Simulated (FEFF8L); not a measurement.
# EXAFS of CaFeSO at the S K edge at several temperatures

CaFeSO in the hexagonal space group P6₃mc, a = 3.752 Å and c = 11.349 Å. The EXAFS of the S atoms was computed with FEFF from the structure: scattering paths within 5.5 Å, amplitude factor 1. Left: the oscillations, weighted by k². Right: the size of their Fourier transform over k from 3 to 11.5 1/Å. The nearest neighbours are three Fe at 2.39 Å, three Ca at 2.97 Å, six O at 3.55 to 3.59 Å and one Ca at 3.64 Å.

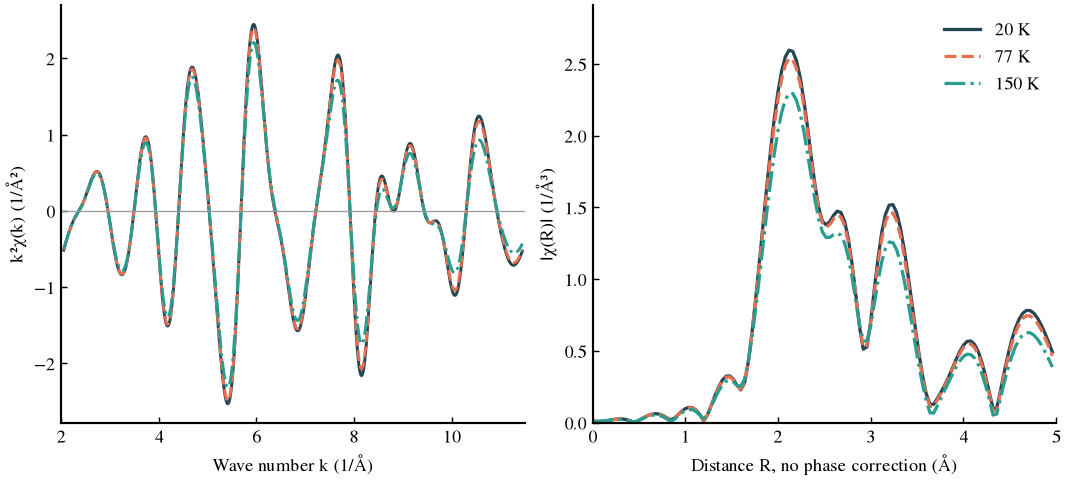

From 20 to 150 K the oscillations between 8 and 12 1/Å shrink to 80 % of their size, and the transform's peak at 2.13 Å, the highest at 20 K, to 88 %. The thermal motion of the atoms smears the distances, which damps the signal more the larger k is. Its size comes from a correlated Debye model with an assumed Debye temperature of 430 K, not from measured or computed vibrations. One Debye temperature serves for all pairs, so stiff bonds are damped too much and soft ones too little. One structure serves for all temperatures, so expansion and phase changes aren't included.

What the underlying runs cost (FEFF8L, CaFeSO, core hole full), all on 1 thread of Arm Neoverse V2, shared host:

| run | runs | wall time |
| --- | --- | --- |
| EXAFS paths | 1 | 14 s |
| EXAFS from stored paths | 2 | 0.05 to 0.09 s each |

Each time is that of one step. Some steps read the files of earlier runs, which need not all be listed here.
